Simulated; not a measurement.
# Ta2AlN3: one candidate of a structure search, part 2 of 3

Where does this trial cell of Ta2AlN3 go when cell and atoms are let free?

DFT PBE, scalar-relativistic, plane waves, PAW. The steps go on from the part before.

## 4. Coarse relaxation

input.yaml reads:

```yaml
crystal:
  lattice:
    - [5.45960037, 0.0, 0.0]
    - [-2.72980019, 4.72815262, 0.0]
    - [0.0, 0.0, 3.09874329]
  atoms:
    - { symbol: Ta, position: [0.66666667, 0.33333333, 0.5] }
    - { symbol: Ta, position: [0.33333333, 0.66666667, 0.5] }
    - { symbol: Al, position: [0.0, 0.0, 0.5] }
    - { symbol: "N", position: [0.33333333, 0.33333333, 0.0] }
    - { symbol: "N", position: [0.0, 0.66666667, 0.0] }
    - { symbol: "N", position: [0.66666667, 0.0, 0.0] }
basis:
  ecutwfc: 420
kpoints:
  mp_grid: { grid: [6, 6, 6] }
hamiltonian:
  xc: pbe
scf:
  occupations: { method: gaussian, width: 0.1 }
  lower_state_search: "off"
output:
  forces: true
  stress: true
  eigenvalues: true
relax:
  adjacent_minimum: "off"
  f_tol: 0.04
  max_steps: 70
  cell: { stress_tol: 0.4 }
```

On the command line:

```bash
$ dft run input.yaml --threads 1 --pin off --max-ram 2560MiB --backend cpu --events-out ev --progress --plain --runs-dir out
```

Output:

```text
Warning: RAYON_NUM_THREADS=1 ignored (pool sized by the plan → 1); use --threads N
Engine: dft, x86_64-unknown-linux-gnu
Pseudopotentials: kind: paw
Pseudopotential: Ta, paw, valence charge 13, recommended cutoff 420 eV (normal), Ta.paw
Pseudopotential: Al, paw, valence charge 3, recommended cutoff 420 eV (normal), Al.paw
Pseudopotential: N, paw, valence charge 5, recommended cutoff 420 eV (normal), N.paw
Functional definition: PBE
  parameter kappa = 0.804
  parameter beta = 0.06672455060314922
  exchange = pbe_x(kappa = kappa, mu = beta*pi^2/3)
  correlation = pbe_c(beta = beta)
Crystal: 6 atoms, lattice volume = 79.990 Å³
Basis set: ecut = 420 eV, 1565 PW (Γ), exchange–correlation on 80×80×48 points (8 copies of the dense FFT grid, shifted against one another)
Bands: 28, of which v1, the nominal top of the filled ones, is band 22 counted from 1 (21 counted from 0)
Symmetry: 12 space group operations
Space group: P-62m (ITA 189), of the structure as read, at distance tolerance 4.3e-5 Å
k-points: 28 of 216 (time reversal used)
Non-local potential: Ta, projectors of the file, l = 0: 3, l = 1: 2, l = 2: 2, l = 3: 1
Non-local potential: Al, projectors of the file, l = 0: 2, l = 1: 2, l = 2: 1
Non-local potential: N, projectors of the file, l = 0: 2, l = 1: 2, l = 2: 1
PAW form: soft (Blöchl's): semilocal exchange-correlation on the pseudo side does not see the compensation charge
PAW one-centre angular grid: Ta, 590 points (default); XC on 64 Gauss nodes
PAW one-centre angular grid: Al, 110 points (default); XC on 64 Gauss nodes
PAW one-centre angular grid: N, 110 points (default); XC on 64 Gauss nodes
Initial density: superposition of atomic densities (neutral atoms: chi_scale 0, normalization atom), corrected by the library's trained network
Initial wavefunctions: pseudopotential atomic-orbital guess
Functional: x = pbe(κ = 0.804, μ = 0.2195149727645171), c = pbe(β = 0.06672455060314922)
SCF iter   1: F=—  HF=-21555.865385 eV  |F-HF|=—  |Δ(HF+E_count)|=         —  Δρ=6.06e-3  dr2=3.21e-2  ethr=1.77e-3  ⟨swp⟩=5.2  Hψ=3403  notcnv=0
preconditioner: auto → Kerker (q_TF=auto, 2.470 Å⁻¹)  [metal: Δε(μ)=0.056 eV  Ē_g=8.167 eV  σ=0.100 eV  W_gap=0.29  n_scr=26 (ndim 8)  ℏωp=22.0 eV  f_vac=0.000  D(μ)=2.87/eV (n_scr^D=26)]
SCF iter   2: F=—  HF=-21555.862757 eV  |F-HF|=—  |Δ(HF+E_count)|=   2.63e-3  Δρ=3.54e-3  dr2=1.25e-2  ethr=7.30e-5  ⟨swp⟩=1.0  Hψ=1018  notcnv=0
SCF iter   3: F=—  HF=-21555.861742 eV  |F-HF|=—  |Δ(HF+E_count)|=   1.01e-3  Δρ=1.70e-3  dr2=3.31e-3  ethr=2.84e-5  ⟨swp⟩=2.0  Hψ=1019  notcnv=0
SCF iter   4: F=—  HF=-21555.860996 eV  |F-HF|=—  |Δ(HF+E_count)|=   7.46e-4  Δρ=4.04e-4  dr2=1.65e-4  ethr=7.53e-6  ⟨swp⟩=2.0  Hψ=1072  notcnv=0
SCF iter   5: F=—  HF=-21555.860964 eV  |F-HF|=—  |Δ(HF+E_count)|=   3.18e-5  Δρ=6.87e-5  dr2=2.01e-6  ethr=3.76e-7  ⟨swp⟩=2.0  Hψ=1083  notcnv=0
SCF iter   6: F=—  HF=-21555.860979 eV  |F-HF|=—  |Δ(HF+E_count)|=   1.48e-5  Δρ=1.33e-5  dr2=1.68e-7  ethr=4.57e-9  ⟨swp⟩=2.0  Hψ=1089  notcnv=0
SCF iter   7: F=-21555.860979 eV  HF=-21555.860979 eV  |F-HF|=2.66e-9  |Δ(HF+E_count)|=   1.08e-8  Δρ=2.96e-6  dr2=8.55e-9  ethr=2.27e-10  ⟨swp⟩=8.5  Hψ=3177  notcnv=0
SCF 1 converged in 7 iterations: F = -21555.860979 eV  dr2 = 8.55e-9
relax step   1: F+E_penalty+E_count = -21555.86097920 eV  Δ(F+E_penalty+E_count) = +0.000e0 eV  max|allowed force component| = 1.166e0 eV/Å  Δτ_max = 0.0000 Å  P = -41.366 GPa  Ω = 79.990 Å³  (7 SCF iters, dr2 threshold 1.00e-7 eV, accepted)
Crystal: 6 atoms, lattice volume = 70.676 Å³
Basis set: ecut = 420 eV, 1347 PW (Γ), exchange–correlation on 80×80×48 points (8 copies of the dense FFT grid, shifted against one another)
Initial density: handed on by an earlier stage of this run
Initial wavefunctions: those handed on with the density
iter 1 solved again at ethr=3.89e-4 eV; its pass at ethr=3.10e-3 eV (dr2=1.71e-1 eV) is discarded
SCF iter   1: F=—  HF=-21558.067037 eV  |F-HF|=—  |Δ(HF+E_count)|=         —  Δρ=1.40e-2  dr2=1.73e-1  ethr=3.89e-4  ⟨swp⟩=1.2  Hψ=4464  notcnv=0
preconditioner: auto → Kerker (q_TF=auto, 2.521 Å⁻¹)  [metal: Δε(μ)=0.047 eV  Ē_g=9.164 eV  σ=0.100 eV  W_gap=0.26  n_scr=14 (ndim 8)  ℏωp=23.4 eV  f_vac=0.000  D(μ)=2.22/eV (n_scr^D=8)]
SCF iter   2: F=—  HF=-21558.031241 eV  |F-HF|=—  |Δ(HF+E_count)|=   3.58e-2  Δρ=5.01e-3  dr2=4.06e-2  ethr=3.89e-4  ⟨swp⟩=2.0  Hψ=1263  notcnv=0
SCF iter   3: F=—  HF=-21558.023730 eV  |F-HF|=—  |Δ(HF+E_count)|=   7.51e-3  Δρ=2.50e-3  dr2=1.03e-2  ethr=9.23e-5  ⟨swp⟩=1.9  Hψ=872  notcnv=0
SCF iter   4: F=—  HF=-21558.021310 eV  |F-HF|=—  |Δ(HF+E_count)|=   2.42e-3  Δρ=6.04e-4  dr2=2.83e-4  ethr=2.34e-5  ⟨swp⟩=2.0  Hψ=1088  notcnv=0
SCF iter   5: F=—  HF=-21558.021312 eV  |F-HF|=—  |Δ(HF+E_count)|=   1.74e-6  Δρ=1.31e-4  dr2=1.28e-5  ethr=6.43e-7  ⟨swp⟩=2.0  Hψ=1126  notcnv=0
SCF iter   6: F=—  HF=-21558.021313 eV  |F-HF|=—  |Δ(HF+E_count)|=   1.02e-6  Δρ=3.23e-5  dr2=1.06e-6  ethr=2.91e-8  ⟨swp⟩=2.0  Hψ=1170  notcnv=0
SCF iter   7: F=-21558.021312 eV  HF=-21558.021312 eV  |F-HF|=1.35e-8  |Δ(HF+E_count)|=   2.01e-7  Δρ=4.84e-6  dr2=2.45e-8  ethr=1.36e-9  ⟨swp⟩=6.9  Hψ=3289  notcnv=0
SCF 2 converged in 7 iterations: F = -21558.021312 eV  dr2 = 2.45e-8
relax step   2: F+E_penalty+E_count = -21558.02131238 eV  Δ(F+E_penalty+E_count) = -2.160e0 eV  max|allowed force component| = 4.231e-1 eV/Å  Δτ_max = 0.0427 Å  P = -24.702 GPa  Ω = 70.676 Å³  energy of the carried Pulay correction = +2.315e-2 eV  (7 SCF iters, dr2 threshold 6.00e-7 eV, accepted)
Crystal: 6 atoms, lattice volume = 61.090 Å³
Basis set: ecut = 420 eV, 1227 PW (Γ), exchange–correlation on 80×80×48 points (8 copies of the dense FFT grid, shifted against one another)
iter 1 solved again at ethr=5.32e-4 eV; its pass at ethr=3.10e-3 eV (dr2=2.34e-1 eV) is discarded
SCF iter   1: F=—  HF=-21558.630066 eV  |F-HF|=—  |Δ(HF+E_count)|=         —  Δρ=1.86e-2  dr2=2.34e-1  ethr=5.32e-4  ⟨swp⟩=1.2  Hψ=5037  notcnv=0
preconditioner: auto → none  [insulator: Δε(μ)=0.111 eV  Ē_g=10.333 eV  σ=0.100 eV  W_gap=0.57  n_scr=14 (ndim 8)  ℏωp=25.1 eV  f_vac=0.000  D(μ)=2.29/eV (n_scr^D=14)  ε∞_Penn≈6.9]
SCF iter   2: F=—  HF=-21558.561736 eV  |F-HF|=—  |Δ(HF+E_count)|=   6.83e-2  Δρ=3.49e-3  dr2=4.62e-3  ethr=5.32e-4  ⟨swp⟩=2.1  Hψ=1321  notcnv=0
SCF iter   3: F=—  HF=-21558.562012 eV  |F-HF|=—  |Δ(HF+E_count)|=   2.76e-4  Δρ=1.53e-3  dr2=6.83e-4  ethr=1.05e-5  ⟨swp⟩=2.4  Hψ=1260  notcnv=0
SCF iter   4: F=—  HF=-21558.562304 eV  |F-HF|=—  |Δ(HF+E_count)|=   2.92e-4  Δρ=1.95e-4  dr2=2.08e-5  ethr=1.55e-6  ⟨swp⟩=2.5  Hψ=1158  notcnv=0
SCF iter   5: F=—  HF=-21558.562300 eV  |F-HF|=—  |Δ(HF+E_count)|=   3.94e-6  Δρ=3.67e-5  dr2=4.82e-7  ethr=4.73e-8  ⟨swp⟩=2.0  Hψ=1085  notcnv=0
SCF iter   6: F=-21558.562300 eV  HF=-21558.562300 eV  |F-HF|=8.37e-11  |Δ(HF+E_count)|=   7.94e-8  Δρ=7.43e-6  dr2=1.97e-8  ethr=1.10e-9  ⟨swp⟩=3.6  Hψ=3064  notcnv=0
SCF 3 converged in 6 iterations: F = -21558.562300 eV  dr2 = 1.97e-8
relax step   3: F+E_penalty+E_count = -21558.56230024 eV  Δ(F+E_penalty+E_count) = -5.410e-1 eV  max|allowed force component| = 4.720e-1 eV/Å  Δτ_max = 0.0063 Å  P = +11.591 GPa  Ω = 61.090 Å³  energy of the carried Pulay correction = +5.018e-2 eV  (6 SCF iters, dr2 threshold 6.00e-7 eV, accepted)
[... 11 lines left out ...]
relax step   4: F+E_penalty+E_count = -21558.66050981 eV  Δ(F+E_penalty+E_count) = -9.821e-2 eV  max|allowed force component| = 1.121e-1 eV/Å  Δτ_max = 0.0369 Å  P = -0.529 GPa  Ω = 63.271 Å³  energy of the carried Pulay correction = +4.371e-2 eV  (6 SCF iters, dr2 threshold 6.00e-7 eV, accepted)
[... 9 lines left out ...]
relax step   5: F+E_penalty+E_count = -21558.66202728 eV  Δ(F+E_penalty+E_count) = -1.517e-3 eV  max|allowed force component| = 1.891e-2 eV/Å  Δτ_max = 0.0123 Å  P = -0.134 GPa  Ω = 63.296 Å³  energy of the carried Pulay correction = +4.364e-2 eV  (5 SCF iters, dr2 threshold 6.00e-7 eV, accepted)
[... 10 lines left out ...]
relax step   6: F+E_penalty+E_count = -21558.64780452 eV  Δ(F+E_penalty+E_count) = +1.422e-2 eV  max|allowed force component| = 2.025e-2 eV/Å  Δτ_max = 0.0000 Å  P = -0.600 GPa  Ω = 63.296 Å³  stress off target by 6.96e-1 GPa  SCF on the basis re-selected at this cell (its energy is not comparable with the rows above)  (5 SCF iters)
[... 9 lines left out ...]
relax step   7: F+E_penalty+E_count = -21558.64869491 eV  Δ(F+E_penalty+E_count) = -8.904e-4 eV  max|allowed force component| = 4.754e-4 eV/Å  Δτ_max = 0.0033 Å  P = +0.019 GPa  Ω = 63.127 Å³  energy of the carried Pulay correction = +4.776e-4 eV  (4 SCF iters, dr2 threshold 6.00e-7 eV, accepted)
iter 1 solved again at ethr=1.66e-8 eV; its pass at ethr=3.10e-3 eV (dr2=7.32e-6 eV) is discarded
SCF iter   1: F=—  HF=-21558.648259 eV  |F-HF|=—  |Δ(HF+E_count)|=         —  Δρ=2.01e-5  dr2=1.19e-7  ethr=1.66e-8  ⟨swp⟩=3.9  Hψ=5958  notcnv=0
SCF iter   2: F=—  HF=-21558.648319 eV  |F-HF|=—  |Δ(HF+E_count)|=   6.08e-5  Δρ=1.14e-5  dr2=5.08e-8  ethr=2.70e-10  ⟨swp⟩=2.0  Hψ=1169  notcnv=0
SCF iter   3: F=—  HF=-21558.648319 eV  |F-HF|=—  |Δ(HF+E_count)|=   1.15e-8  Δρ=3.91e-6  dr2=8.58e-9  ethr=1.15e-10  ⟨swp⟩=2.4  Hψ=1107  notcnv=0
SCF iter   4: F=-21558.648319 eV  HF=-21558.648319 eV  |F-HF|=4.73e-11  |Δ(HF+E_count)|=  2.04e-10  Δρ=9.92e-7  dr2=4.06e-10  ethr=8.73e-12  ⟨swp⟩=5.2  Hψ=2882  notcnv=0
SCF 8 converged in 4 iterations: F = -21558.648319 eV  dr2 = 4.06e-10
relax step   8: F+E_penalty+E_count = -21558.64831934 eV  Δ(F+E_penalty+E_count) = +3.756e-4 eV  max|allowed force component| = 4.371e-4 eV/Å  Δτ_max = 0.0000 Å  P = +0.011 GPa  Ω = 63.127 Å³  stress off target by 1.66e-2 GPa  SCF on the basis re-selected at this cell (its energy is not comparable with the rows above)  (4 SCF iters)
basis re-selected at this cell: Δ(F+E_penalty+E_count) = +3.756e-4 eV, ΔP = -0.009 GPa vs the last step (what re-selecting the basis moved, of the pressure what is left beyond the Pulay correction that the steps carried, after the strain that the cell walked since its last selection, with what the two solves' SCF thresholds leave and, on support functions, any second-order correction that the steps lacked; it is no measure of the basis error at this ecutwfc). This SCF's stress stands 1.66e-2 GPa from its target on what of the cell is left free (relax.cell.stress_tol is 4.00e-1 GPa) and its largest allowed force component is 4.37e-4 eV/Å (relax.f_tol is 4.00e-2 eV/Å): within both
SCF converged after 4 iterations
Free energy (F): -21558.648319 eV
Harris-Foulkes:  -21558.648319 eV  (|F-HF|=4.73e-11)
Internal energy: -21558.636498 eV  (E = F + TS)
E sigma→0 (E₀):  -21558.642409 eV
Entropy (-TS):   -0.011821 eV (-1.970 meV/atom)
Fermi energy:    16.964359 eV
--- Per-component energies (eV) ---
  E_band       = -137.651244
  E_kinetic    = 1155.079158
  E_local      = -1861.965112  (includes V_loc(G=0)·N_el)
  E_nonlocal   = 174.050356
  E_hartree    = 677.097667
  E_xc         = -660.711782
  E_vxc        = -671.531723  (∫ρ·V_xc dr)
  E_paw        = -17642.513580  (= ΣΔE_a)
  E_vpaw       = -287.479627  (= ΣTr[D̂ρ^β])
  E_aug_tail   = 0.000570  (compensation charges beyond the density's cutoff)
  E_ewald      = -3399.673776
  E_smearing   = -0.011821  (= −TS)
  E_closure    = 0.000000  (closes the sum)
  Σ components = -21558.648319   (vs F -21558.648319, Δ=0.00e0)
--- Forces (eV/Å), atoms counted from 1 ---
  atom   1  Ta     0.00000000    -0.00000000     0.00000000
  atom   2  Ta     0.00000000    -0.00000000     0.00000000
  atom   3  Al     0.00000000    -0.00000000     0.00000000
  atom   4  N      0.00021853     0.00037851     0.00000000
  atom   5  N      0.00021853    -0.00037851     0.00000000
  atom   6  N     -0.00043706    -0.00000000     0.00000000
  max |Σ_I F_I| component: 1.21e-16 eV/Å
--- Stress (GPa, compression-positive) ---
        0.008089      -0.000000       0.000000
       -0.000000       0.008089       0.000000
        0.000000       0.000000       0.016591
  P = ⅓ Tr σ = 0.0109 GPa (0.109 kbar)
--- Band table (eV; the first three rows and the last of 28) ---
  k-point 0: bands = ["-51.3207", "-51.2599", "-18.2186", "-18.2186", "-17.7198", "-17.7198", "-17.4948", "-17.3821", "-0.5582", "2.0921", "2.0921", "9.2585", "9.6480", "10.9139", "10.9139", "12.8807", "12.8807", "13.3673", "13.3673", "14.3536", "14.5799", "18.3416", "18.3416", "18.4804", "18.9743", "19.5028", "19.5028", "20.2829"]
  k-point 1: bands = ["-51.3056", "-51.2454", "-18.1776", "-18.1776", "-17.7644", "-17.6905", "-17.6905", "-17.6222", "-0.0532", "2.0859", "2.0859", "9.7541", "10.3858", "10.3858", "10.5802", "11.8805", "12.4891", "12.4891", "13.3803", "13.3803", "16.5227", "17.7167", "17.7167", "19.4375", "19.5734", "19.5904", "19.5904", "21.5404"]
  k-point 2: bands = ["-51.2752", "-51.2161", "-18.2710", "-18.0943", "-18.0943", "-18.0785", "-17.6310", "-17.6310", "1.1372", "2.0380", "2.0380", "8.8166", "9.7597", "9.7597", "11.2348", "11.2348", "11.3324", "12.5560", "13.8759", "13.8759", "17.0534", "17.0534", "19.0729", "19.8105", "19.8105", "20.1714", "21.2875", "21.7440"]
  k-point 27: bands = ["-51.2308", "-51.2308", "-18.4036", "-18.4036", "-18.1133", "-17.8294", "-17.8294", "-17.5368", "1.3728", "2.2019", "2.2019", "9.2290", "9.6751", "9.6751", "10.4849", "11.9024", "11.9095", "11.9095", "13.7252", "13.7252", "15.1653", "16.0267", "16.0267", "20.2569", "20.7047", "22.2368", "22.2368", "22.4072"]
--- Relaxed structure (6 steps of the walk, 6 accepted, 2 SCFs on fresh bases) ---
  F+E_penalty+E_count = -21558.64831934 eV   max|allowed force component| = 4.371e-4 eV/Å   (the final SCF, on the basis selected at the relaxed cell)
  cell:  # Å, volume = 63.1274 Å³
    - [5.070565063031842, 2.6810496672857647e-9, -1.579237133571526e-17]
    - [-2.5352825338377785, 4.391238154786895, 7.8961856750891e-18]
    - [-8.963385846408286e-18, 1.2496795634735735e-33, 2.8351407480384987]
  atoms:
    - { symbol: Ta, position: [0.6666666666666667, 0.33333333333333337, 0.5000000000000001] }
    - { symbol: Ta, position: [0.3333333333333333, 0.6666666666666667, 0.5000000000000001] }
    - { symbol: Al, position: [-3.30940564632959e-19, 1.8542067899164068e-19, 0.5000000000000001] }
    - { symbol: N, position: [0.33721765188692643, 0.33721765188692643, 6.331687187518457e-20] }
    - { symbol: N, position: [1.6653345369377348e-16, 0.6627823481130738, 6.33168719911581e-20] }
    - { symbol: N, position: [0.6627823481130735, -2.926605332267474e-19, -1.2663374386634131e-19] }
```

It took 23 s on 1 thread of Intel Xeon 6975P-C (Granite Rapids), shared host; peak memory 0.44 GiB.

The steps of the relaxation:

| step | E - E(step 1) (eV/cell) | largest force component (eV/Å) | pressure (GPa) | volume (Å³) |
| --- | --- | --- | --- | --- |
| 1 | 0.0000 | 1.1655 | -41.37 | 79.99 |
| 2 | -2.1603 | 0.4231 | -24.70 | 70.68 |
| 3 | -2.7013 | 0.4720 | 11.59 | 61.09 |
| 4 | -2.7995 | 0.1121 | -0.53 | 63.27 |
| 5 | -2.8010 | 0.0189 | -0.13 | 63.30 |
| 6 | -2.7868 | 0.0203 | -0.60 | 63.30 |
| 7 | -2.7877 | 0.0005 | 0.02 | 63.13 |
| 8 | -2.7873 | 0.0004 | 0.01 | 63.13 |

Step 1 is the start. Steps 6, 8 each repeat the geometry before them on a plane-wave basis chosen anew, so the energy can jump there without any move.

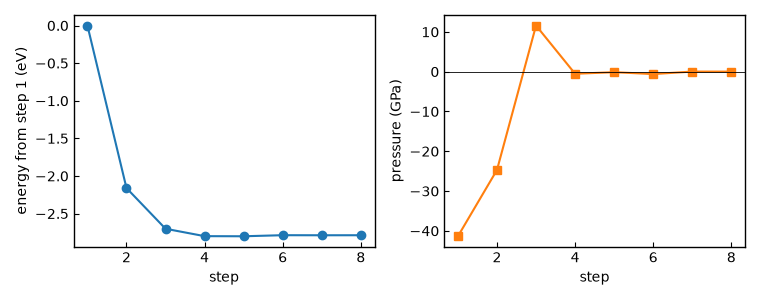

Energy and pressure along the relaxation.

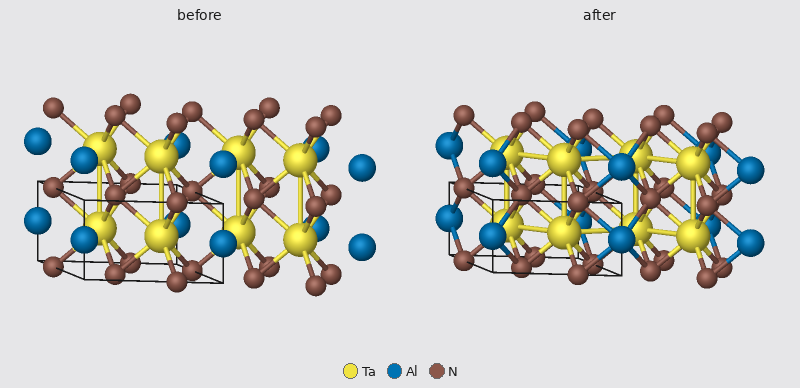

The structure before (left) and after (right) the relaxation, drawn at the same scale.

|  | before | after | change |
| --- | --- | --- | --- |
| a (Å) | 5.460 | 5.071 | -7.1 % |
| b (Å) | 5.460 | 5.071 | -7.1 % |
| c (Å) | 3.099 | 2.835 | -8.5 % |
| volume (Å³/atom) | 13.33 | 10.52 | -21.1 % |
| shortest distance (Å) | 2.390 | 2.198 | -8.0 % |
| space group (0.01 Å) | P-62m | P-62m | same |

The run keeps the 12 symmetry operations of the start, so it could not have lowered the symmetry.

## 5. Spin check on a coarse mesh

input.yaml reads:

```yaml
crystal:
  lattice:
    - [5.070565063, 0.0, 0.0]
    - [-2.5352825315, 4.3912381561, 0.0]
    - [0.0, 0.0, 2.835140748]
  atoms:
    - { symbol: Ta, position: [0.6666666667, 0.3333333333, 0.5], spin: 1.0 }
    - { symbol: Ta, position: [0.3333333333, 0.6666666667, 0.5], spin: 1.0 }
    - { symbol: Al, position: [0.0, 0.0, 0.5] }
    - { symbol: "N", position: [0.3372176519, 0.3372176519, 0.0] }
    - { symbol: "N", position: [0.0, 0.6627823481, 0.0] }
    - { symbol: "N", position: [0.6627823481, 0.0, 0.0] }
basis:
  ecutwfc: 420
kpoints:
  mp_grid: { grid: [6, 6, 6] }
hamiltonian:
  xc: pbe
scf:
  occupations: { method: gaussian, width: 0.1 }
  lower_state_search: "off"
output:
  forces: true
  stress: true
  eigenvalues: true
  populations: true
magnetization:
  spin_polarized: true
```

On the command line:

```bash
$ dft run input.yaml --threads 1 --pin off --max-ram 2560MiB --backend cpu --events-out ev --progress --plain --runs-dir out
```

Output, cut to the lines that bear on the results:

```text
[...]
SCF converged after 14 iterations
Magnetization: 0.0000 μB (22.0000 up, 22.0000 down)
Absolute magnetization: 0.0000 μB (∫|ρ↑−ρ↓|, with the PAW one-centre terms)
Spin contamination: 0.0000 ħ² per cell (⟨S²⟩ above its minimum at these occupations)
[...]
        0.000000       0.008105       0.000000
        0.000000       0.000000       0.016622
  P = ⅓ Tr σ = 0.0109 GPa (0.109 kbar)
--- Band table (eV; the first three rows and the last of 56) ---
[...]
--- Löwdin populations: 6 sites ---
  site symbol       q [e]    m [muB]
     0     Ta     12.1075     0.0000
     1     Ta     12.1075     0.0000
     2     Al      2.3891    -0.0000
     3      N      5.7175     0.0000
     4      N      5.7175     0.0000
     5      N      5.7175     0.0000
  spilling = 0.005534 (of n_electrons = 44.000000)
```

Wall time 8.9 s (1 thread of Intel Xeon 6975P-C (Granite Rapids), shared host); peak memory 0.43 GiB.

By site:

```tsv
atom	Löwdin electrons
Ta1	12.11
Ta2	12.11
Al3	2.39
N4	5.72
N5	5.72
N6	5.72
```

The Löwdin counts miss 0.24 of the 44 electrons, which the atomic orbitals do not span, so they are no charges.

The same cell is solved with trial moments on Ta. The largest site moment that stays is 0.00 μB and the cell's total 0.00 μB. The workflow keeps spin only above 0.25 μB on a site, so the next run goes without spin.

(Continued in part 3 of 3.)
